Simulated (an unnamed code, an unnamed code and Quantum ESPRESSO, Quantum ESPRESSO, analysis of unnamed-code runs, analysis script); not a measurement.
# V_Li in Li2O (Fm-3m): one cell, two programs (unnamed code and Quantum ESPRESSO)

Aim: the levels of V_Li in Li2O (Fm-3m) from two independent programs, on the same model: a cell of 81 host atoms with 1 Li taken out. One script applies the same correction to both.

Main program and level: the unnamed code and Quantum ESPRESSO; two programs on one cell.

## (1) Starting point

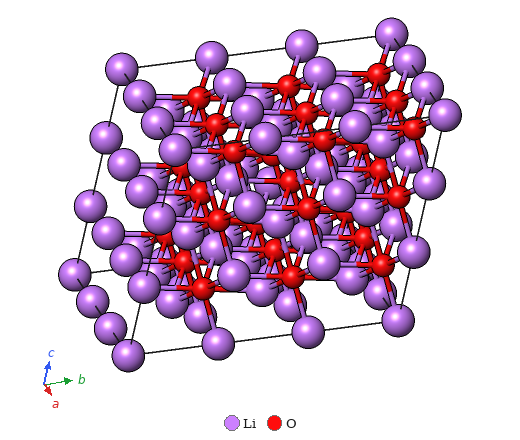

The starting structure, seen slightly off an axis (lithium purple, oxygen red). Bonds to atoms that aren't drawn are left out. Some periodic images of atoms are drawn too.

The cell holds 80 atoms: 53 Li and 27 O. Cell: a = 9.719 Å, b = 9.719 Å, c = 9.719 Å, α = 60.0°, β = 60.0°, γ = 60.0°. It derives from Li2O (space group Fm-3m). Nearest the centre at fractional (0.250, 0.583, 0.583): O53 at 1.98 Å, O26 at 1.98 Å, O44 at 1.98 Å, O50 at 1.98 Å, Li25 at 2.29 Å, Li40 at 2.29 Å, Li16 at 2.29 Å, Li22 at 2.29 Å.

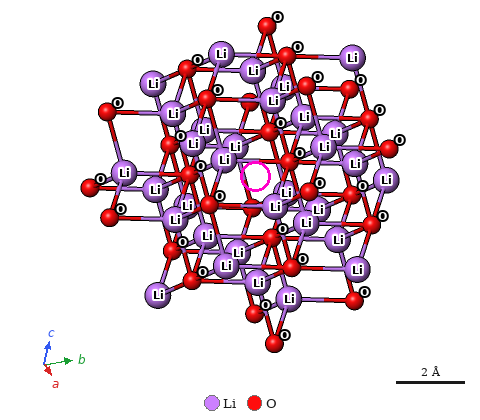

The atoms within 5 Å of the centre. A ring marks the centre wherever it is empty.

Coordinates:

```xyz
80
Lattice="0.0000 6.8726 6.8726 6.8726 0.0000 6.8726 6.8726 6.8726 0.0000" Properties=species:S:1:pos:R:3 pbc="T T T"
Li    3.4363    3.4363    3.4363
Li    1.1454    1.1454    1.1454
O     0.0000    0.0000    0.0000
Li    5.7272    5.7272    3.4363
Li    3.4363    3.4363    1.1454
O     2.2909    2.2909    0.0000
Li    8.0180    8.0180    3.4363
Li    5.7272    5.7272    1.1454
O     4.5817    4.5817    0.0000
Li    5.7272    3.4363    5.7272
Li    3.4363    1.1454    3.4363
O     2.2909    0.0000    2.2909
Li    5.7272    3.4363    3.4363
O     4.5817    2.2909    2.2909
Li   10.3089    8.0180    5.7272
Li    8.0180    5.7272    3.4363
O     6.8726    4.5817    2.2909
Li    8.0180    3.4363    8.0180
Li    5.7272    1.1454    5.7272
O     4.5817    0.0000    4.5817
Li   10.3089    5.7272    8.0180
Li    8.0180    3.4363    5.7272
O     6.8726    2.2909    4.5817
Li   12.5997    8.0180    8.0180
Li   10.3089    5.7272    5.7272
O     9.1634    4.5817    4.5817
Li    3.4363    5.7272    5.7272
Li    1.1454    3.4363    3.4363
O     0.0000    2.2909    2.2909
Li    5.7272    8.0180    5.7272
Li    3.4363    5.7272    3.4363
O     2.2909    4.5817    2.2909
Li    8.0180   10.3089    5.7272
Li    5.7272    8.0180    3.4363
O     4.5817    6.8726    2.2909
Li    5.7272    5.7272    8.0180
Li    3.4363    3.4363    5.7272
O     2.2909    2.2909    4.5817
Li    8.0180    8.0180    8.0180
Li    5.7272    5.7272    5.7272
O     4.5817    4.5817    4.5817
Li   10.3089   10.3089    8.0180
Li    8.0180    8.0180    5.7272
O     6.8726    6.8726    4.5817
Li    8.0180    5.7272   10.3089
Li    5.7272    3.4363    8.0180
O     4.5817    2.2909    6.8726
Li   10.3089    8.0180   10.3089
Li    8.0180    5.7272    8.0180
O     6.8726    4.5817    6.8726
Li   12.5997   10.3089   10.3089
Li   10.3089    8.0180    8.0180
O     9.1634    6.8726    6.8726
Li    3.4363    8.0180    8.0180
Li    1.1454    5.7272    5.7272
O     0.0000    4.5817    4.5817
Li    5.7272   10.3089    8.0180
Li    3.4363    8.0180    5.7272
O     2.2909    6.8726    4.5817
Li    8.0180   12.5997    8.0180
Li    5.7272   10.3089    5.7272
O     4.5817    9.1634    4.5817
Li    5.7272    8.0180   10.3089
Li    3.4363    5.7272    8.0180
O     2.2909    4.5817    6.8726
Li    8.0180   10.3089   10.3089
Li    5.7272    8.0180    8.0180
O     4.5817    6.8726    6.8726
Li   10.3089   12.5997   10.3089
Li    8.0180   10.3089    8.0180
O     6.8726    9.1634    6.8726
Li    8.0180    8.0180   12.5997
Li    5.7272    5.7272   10.3089
O     4.5817    4.5817    9.1634
Li   10.3089   10.3089   12.5997
Li    8.0180    8.0180   10.3089
O     6.8726    6.8726    9.1634
Li   12.5997   12.5997   12.5997
Li   10.3089   10.3089   10.3089
O     9.1634    9.1634    9.1634
```

Known beforehand: the electronic dielectric constant, 2.94, and the static one, 7.43, from a response run on this crystal (DFPT, PBEsol, ph.x of Quantum ESPRESSO) at that run's own cell.

The cell's shortest repeat is 9.7 Å.

## (2) the unnamed code: the charge states

Each charge needs its own total energy at its own relaxed structure. The first state starts from small random displacements of the atoms near the defect, and the others from the structure of a charge already relaxed. A uniform background keeps charged cells neutral.

Method: plane-wave PAW DFT, PBEsol. One state in full; the table below says how the others differ.

input.yaml reads:

```yaml
crystal:
  lattice:
    - [0.0, 6.8725859232, 6.8725859232]
    - [6.8725859232, 0.0, 6.8725859232]
    - [6.8725859232, 6.8725859232, 0.0]
  atoms:
    - { symbol: Li, position: [0.25, 0.25, 0.25] }
    - { symbol: Li, position: [0.0833333333, 0.0833333333, 0.0833333333] }
[... 13 atom lines left out ...]
    - { symbol: Li, position: [0.0857274575, 0.4160275697, 0.7538790288] }
[... 5 atom lines left out ...]
    - { symbol: Li, position: [0.0783409521, 0.7506001285, 0.421862773] }
[... 2 atom lines left out ...]
    - { symbol: Li, position: [0.079516729, 0.7476167413, 0.7556945592] }
    - { symbol: O, position: [0.0029224029, 0.6660891182, 0.6609496518] }
[... 3 atom lines left out ...]
    - { symbol: Li, position: [0.5772061621, 0.2518734544, 0.584270525] }
[... 8 atom lines left out ...]
    - { symbol: Li, position: [0.5826394864, 0.5820747587, 0.5793619024] }
    - { symbol: Li, position: [0.4175983997, 0.4107204, 0.4206110729] }
[... 2 atom lines left out ...]
    - { symbol: Li, position: [0.4143234881, 0.4137983319, 0.7490258153] }
    - { symbol: O, position: [0.3305491859, 0.3292587992, 0.6716859232] }
[... 4 atom lines left out ...]
    - { symbol: Li, position: [0.4203890322, 0.7529323051, 0.4112981323] }
    - { symbol: O, position: [0.3356280669, 0.6697056786, 0.3341452471] }
[... 2 atom lines left out ...]
    - { symbol: O, position: [0.3365708837, 0.670499702, 0.664305947] }
[... 26 atom lines left out ...]
    - { symbol: O, position: [0.6666666667, 0.6666666667, 0.6666666667] }
total_charge: -1
basis:
  ecutwfc: 420
  xc_grid: 2
hamiltonian:
  xc: pbesol
  pseudopotentials: { kind: paw, paw: { folder: soft_1 }, xc_functional: pbe }
kpoints:
  mp_grid: { grid: [1, 1, 1], shift: [0.25, 0.25, 0.25] }
scf:
  occupations: { method: fixed }
  max_iter: 100
output:
  forces: true
  eigenvalues: unsolved
  write_density: true
  write_potential: true
  volumetric_format: npy
relax:
  f_tol: 0.02
  max_steps: 70
```

The run is started by

```sh
$ dft run input.yaml --threads 4 --pin off --max-ram 16015MiB --backend cpu --events-out ev --progress --plain --runs-dir out
```

Numbers of over 12 decimals in the logs are rounded to 6 here.

Output:

```text
[... repeated set-up lines and file paths are left out, and long positions are rounded to six places ...]
settings of this run that can trade accuracy for cost: output.eigenvalues: unsolved. Do not mix this run's numbers with those of runs without the same settings; the input reference describes each key
The last accepted step is kept in <dir> (removed where the run ends without a failure and the disk answers)
Engine: dft, x86_64-unknown-linux-gnu
Pseudopotentials: kind: paw
Pseudopotential: Li, paw, valence charge 3, recommended cutoff 420 eV (normal), soft_1/Li.paw
Pseudopotential: O, paw, valence charge 6, recommended cutoff 420 eV (normal), soft_1/O.paw
Functional definition: PBEsol
  exchange = pbesol_x
  correlation = pbesol_c
Crystal: 80 atoms, lattice volume = 649.218 Å³
Basis set: ecut = 420 eV, 12627 PW (Γ), exchange–correlation on 144×144×144 points (8 copies of the dense FFT grid, shifted against one another)
[...]
atoms:
    - { symbol: Li, position: [0.247179, 0.250671, 0.251005] }
    - { symbol: Li, position: [0.082637, 0.083968, 0.084321] }
[...]
- { symbol: Li, position: [0.100929, 0.433936, 0.732993] }
[...]
- { symbol: Li, position: [0.100807, 0.732639, 0.434270] }
[...]
- { symbol: Li, position: [0.100450, 0.732795, 0.733310] }
    - { symbol: O, position: [-0.015362, 0.671597, 0.672119] }
[...]
- { symbol: Li, position: [0.399402, 0.433956, 0.434430] }
    [... 2 atoms left out ...]
    - { symbol: Li, position: [0.400176, 0.433178, 0.733449] }
    - { symbol: O, position: [0.338576, 0.317670, 0.672053] }
    [... 4 atoms left out ...]
    - { symbol: Li, position: [0.399918, 0.732864, 0.433846] }
    - { symbol: O, position: [0.338560, 0.671604, 0.318152] }
    [... 2 atoms left out ...]
    - { symbol: O, position: [0.338507, 0.671551, 0.671998] }
    [... 27 atoms left out ...]
settings of this run that can trade accuracy for cost: output.eigenvalues: unsolved. Do not mix this run's numbers with those of runs without the same settings; the input reference describes each key
[key lines of the parts left out:]
SCF converged after 3 iterations
Free energy (F): -25977.148097 eV
Fermi energy:    2.844093 eV
```

Wall time 33 s (4 threads of Intel Xeon Platinum 8488C (Sapphire Rapids), shared host); peak memory 1.1 GiB; 1.9 min of CPU time.

The runs, on 4 threads of Intel Xeon Platinum 8488C (Sapphire Rapids), shared host:

```
charge  moment held (μB)                k-points   occupations        outcome  force calls  largest force component (eV/Å)     time
    −1           no spin  one point at (¼, ¼, ¼)         fixed      converged            5                          0.0091     33 s
    +1           no spin  one point at (¼, ¼, ¼)         fixed  not converged            -                               -     34 s
    +1           no spin  one point at (¼, ¼, ¼)  0.01 eV wide      converged            3                           0.011     25 s
    +1                 2  one point at (¼, ¼, ¼)         fixed      converged            2                           0.016     43 s
     0                 1  one point at (¼, ¼, ¼)         fixed      converged            4                          0.0093  1.7 min
```

## (3) Quantum ESPRESSO: the charge states

Each charge needs its own total energy at its own relaxed structure. Quantum ESPRESSO starts from the structures that the unnamed code relaxed in the same cell. A uniform background keeps charged cells neutral.

Method: Quantum ESPRESSO plane-wave DFT, PBEsol, GBRV 1.5 PBEsol potentials. One state in full; the table below says how the others differ.

pw.in reads:

```
&CONTROL
  calculation = 'relax'
  prefix = 'pwscf'
  outdir = './tmp'
  pseudo_dir = './pseudo'
  tprnfor = .true.
  disk_io = 'low'
  nstep = 70
  forc_conv_thr = 0.00078
  etot_conv_thr = 0.0001
/
&SYSTEM
  ibrav = 0
  nat = 80
  ntyp = 2
  ecutwfc = 40
  ecutrho = 324
  nbnd = 165
  occupations = 'fixed'
  tot_charge = -1
  nosym = .true.
/
&ELECTRONS
  conv_thr = 8d-08
  electron_maxstep = 100
  mixing_beta = 0.5
/
&IONS
  ion_dynamics = 'bfgs'
/
ATOMIC_SPECIES
Li     6.9400 li_pbesol_v1.4.uspp.F.UPF
O     15.9990 o_pbesol_v1.2.uspp.F.UPF
CELL_PARAMETERS angstrom
   0.0000000000    6.8725859232    6.8725859232
   6.8725859232    0.0000000000    6.8725859232
   6.8725859232    6.8725859232    0.0000000000
ATOMIC_POSITIONS crystal
Li     0.2471789487    0.2506709583    0.2510052715
Li     0.0826366127    0.0839681590    0.0843210137
[... 13 atom lines left out ...]
Li     0.1009292638    0.4339358245    0.7329926595
[... 1 atom line left out ...]
Li     0.2519671579    0.9152286767    0.2472549558
[... 2 atom lines left out ...]
Li     0.2520616622    0.9150593250    0.5856645903
Li     0.1008074414    0.7326389188    0.4342695902
[... 2 atom lines left out ...]
Li     0.1004497470    0.7327949997    0.7333096853
O     -0.0153623898    0.6715974610    0.6721191117
[... 13 atom lines left out ...]
Li     0.3994016375    0.4339555369    0.4344297757
[... 2 atom lines left out ...]
Li     0.4001760718    0.4331784715    0.7334491045
O      0.3385760545    0.3176698770    0.6720527785
[... 4 atom lines left out ...]
Li     0.3999184797    0.7328635592    0.4338457996
O      0.3385601119    0.6716040555    0.3181521021
[... 2 atom lines left out ...]
O      0.3385073203    0.6715507899    0.6719975577
[... 26 atom lines left out ...]
O      0.6664068702    0.6667959932    0.6672347510
K_POINTS crystal
1
0.25 0.25 0.25 1.0
```

pp_potential.in reads:

```
&INPUTPP
  prefix = 'pwscf'
  outdir = './tmp'
  filplot = 'potential.dat'
  plot_num = 11
/
&PLOT
  nfile = 1
  filepp(1) = 'potential.dat'
  iflag = 3
  output_format = 6
  fileout = 'potential.cube'
/
```

The run is started by

```sh
$ OMP_NUM_THREADS=1 mpirun -n 4 pw.x -in pw.in > pw.out
$ OMP_NUM_THREADS=1 mpirun -n 4 pp.x -in pp_potential.in > pp_potential.out
```

Output:

```text
[shortened: banners, details of potentials and solvers, and blank lines are left out]
     one sub-group per band group will be used
     scalapack distributed-memory algorithm (size of sub-group:  2*  2 procs)
     bravais-lattice index     =            0
     lattice parameter (alat)  =      18.3668  a.u.
     unit-cell volume          =    4381.1400 (a.u.)^3
     number of atoms/cell      =           80
     number of atomic types    =            2
     number of electrons       =       322.00
     number of Kohn-Sham states=          165
     kinetic-energy cutoff     =      40.0000  Ry
     charge density cutoff     =     324.0000  Ry
     scf convergence threshold =      8.0E-08
     mixing beta               =       0.5000
     number of iterations used =            8  plain     mixing
     energy convergence thresh.=      1.0E-04
     force convergence thresh. =      7.8E-04
     Exchange-correlation= SLA  PW   PSX  PSC
                           (   1   4  10   8   0   0   0)
[...]
total energy              =   -1638.44307351 Ry
     estimated scf accuracy    <       0.00000011 Ry
     iteration # 13     ecut=    40.00 Ry     beta= 0.50
[...]
k = 0.1768 0.1768 0.1768 ( 18717 PWs)   bands (ev):
   -39.5540 -39.5127 -39.5031 -39.5028 -39.4784 -39.4736 -39.4734 -39.4631
[...]
highest occupied, lowest unoccupied level (ev):     2.7520    8.2443
!    total energy              =   -1638.44307352 Ry
     estimated scf accuracy    <       0.00000001 Ry
[...]
convergence has been achieved in  13 iterations
     Forces acting on atoms (cartesian axes, Ry/au):
     atom    1 type  1   force =    -0.00015016    0.00014327   -0.00002285
[...]
Total force =     0.001842     Total SCF correction =     0.000035
[...]
bfgs converged in   1 scf cycles and   0 bfgs steps
[...]
End of BFGS Geometry Optimization
     Final energy             =   -1638.4430735173 Ry
[...]
ATOMIC_POSITIONS (crystal)
Li               0.2471789487        0.2506709583        0.2510052715
[...]
JOB DONE.
```

Hardware: 4 MPI ranks.

The runs, on 4 MPI ranks of Intel Xeon Platinum 8488C (Sapphire Rapids), shared host:

```csv
charge,moment held (μB),k-points,occupations,outcome,force calls,largest force component (eV/Å)
−1,no spin,"one point at (¼, ¼, ¼)",fixed,converged,1,0.012
+1,no spin,"one point at (¼, ¼, ¼)",0.01 eV wide,converged,1,0.014
+1,2,"one point at (¼, ¼, ¼)",fixed,converged,1,0.018
0,1,"one point at (¼, ¼, ¼)",fixed,converged,1,0.010
```

## (4) Corrections

A charged cell interacts with its periodic copies and the background. The energy of a point charge, screened by the host's static dielectric constant, removes the leading part. The potential at far atoms (Gaussian weight of 0.7 Å), less the host's and less the model's, gives a shift, which enters times the charge. Each program has its own host run, band edges and elemental references.

unnamed code, by state, in eV:

| charge | moment (μB) | energy over the host, electrons at the valence top | point-charge term | shift at far sites | its spread | correction |
| --- | --- | --- | --- | --- | --- | --- |
| −1 | 0 | 206.475 | 0.323 | -0.046 | 0.083 | 0.369 |
| +1 | 0 | 206.750 | 0.323 | -0.264 | 0.059 | 0.060 |
| +1 | 2 | 206.692 | 0.323 | -0.260 | 0.063 | 0.064 |
| 0 | 1 | 206.568 | 0.000 | -0.153 | 0.072 | 0.000 |

Quantum ESPRESSO, by state, in eV:

| charge | moment (μB) | energy over the host, electrons at the valence top | point-charge term | shift at far sites | its spread | correction |
| --- | --- | --- | --- | --- | --- | --- |
| −1 | 0 | 198.999 | 0.323 | -0.046 | 0.074 | 0.369 |
| +1 | 0 | 199.268 | 0.323 | -0.262 | 0.052 | 0.061 |
| +1 | 2 | 199.209 | 0.323 | -0.258 | 0.056 | 0.065 |
| 0 | 1 | 199.089 | 0.000 | -0.152 | 0.064 | 0.000 |

## (5) Side by side

Gap and levels in eV, each from its own valence top; in brackets without the correction:

| program | gap | (+1/0) | (0/−1) |
| --- | --- | --- | --- |
| unnamed code | 4.876 | -0.187 (-0.124) | 0.275 (-0.094) |
| Quantum ESPRESSO | 4.891 | -0.185 (-0.120) | 0.279 (-0.090) |

Formation energies in eV, Fermi level at the valence top, the exchanged atoms taken from or given to their elements:

```csv
charge,unnamed code,Quantum ESPRESSO,difference
+1,3.757,3.757,0.000
0,3.569,3.572,0.003
−1,3.845,3.851,0.006
```

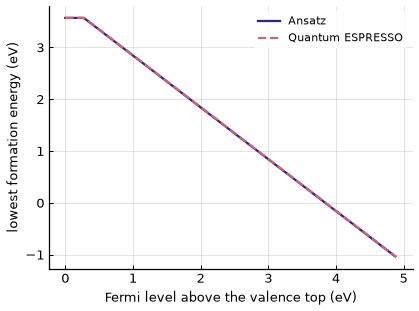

Lowest formation energy against the Fermi level, by program.

## (6) Results

| Quantity | Value |
| --- | --- |
| difference in the gap | 0.015 eV |
| largest difference in a level | 0.004 eV |
| largest difference in a formation energy | 0.006 eV |

In words: The corrected levels differ by at most 0.004 eV, the gaps by 0.015 eV and the formation energies by 0.006 eV. The unnamed code gives (0/−1) at 0.28 eV from the valence top, in doubt (see the remarks), in a gap of 4.88 eV (charges −1 to +1 were run). Quantum ESPRESSO gives (0/−1) at 0.28 eV from the valence top, in doubt (see the remarks), in a gap of 4.89 eV (charges −1 to +1 were run). On the first structures the forces under Quantum ESPRESSO met the threshold at once (largest component 0.018 eV/Å), so no atom was moved. The remarks that follow take the numbers of the unnamed code. Of the steps between neighbouring charges, (+1/0) (-0.19 eV) lies outside the gap. Where such a step puts a carrier into a host band, it costs more at these k-points than at the band edge (no band-filling term is applied), and its value means little; where the carrier stays bound, the too small gap or a large relaxation puts the step outside. (0/−1) stands at 0.28 eV corrected and at 0.06 eV with the shift of the neutral cell alone; the second value is within 0.25 eV of a band edge or past it. The correction assumes a bound carrier. At charge 0 and +1 the lowest empty level stands within 0.1 eV of the host's valence top or under it, so that hole isn't clearly bound. Under Li-rich conditions the lowest formation energy of the charges run is negative for Fermi levels from 3.85 to 4.88 eV. Under O-rich conditions the lowest formation energy of the charges run is negative for Fermi levels from 1.05 to 4.88 eV. Where the chemical potentials rest on the O2 molecule, as in the limit rich in that element, it is taken at 0 K, with no correction of the binding and no zero-point energy. Core time for the states listed: 16 min with the unnamed code, the first from displaced ideal sites and the others chained to it, on shared hosts. Agreement tests the programs, not the model: both share the functional (unnamed code's PAW files were made with PBE), the cell, the sampling and the correction. What this leaves open: one k-point off the zone centre stands for the whole zone; the host was not tested for a distortion of lower energy; PBEsol makes the gap too small and tends to spread out bound carriers.

[Logs are printed without paths, hosts, clocks, repeated set-up lines and the standing remarks that a program may print on its own settings, such as how far it seeks lower states.]

[Hosts, paths, dates, database ids (printed as entryN), source tags and the programs' standing remarks are cut or masked in the printed files.]

[Where a table of states has a column of steps, it counts the stored structures, which are thinned; the runs took as many ionic steps or more.]

[For some hosts the program warned that the k-mesh of the response run may be too coarse for force constants and the static dielectric constant; such warnings are not shown here.]

[This study's Quantum ESPRESSO runs used version 7.5.]
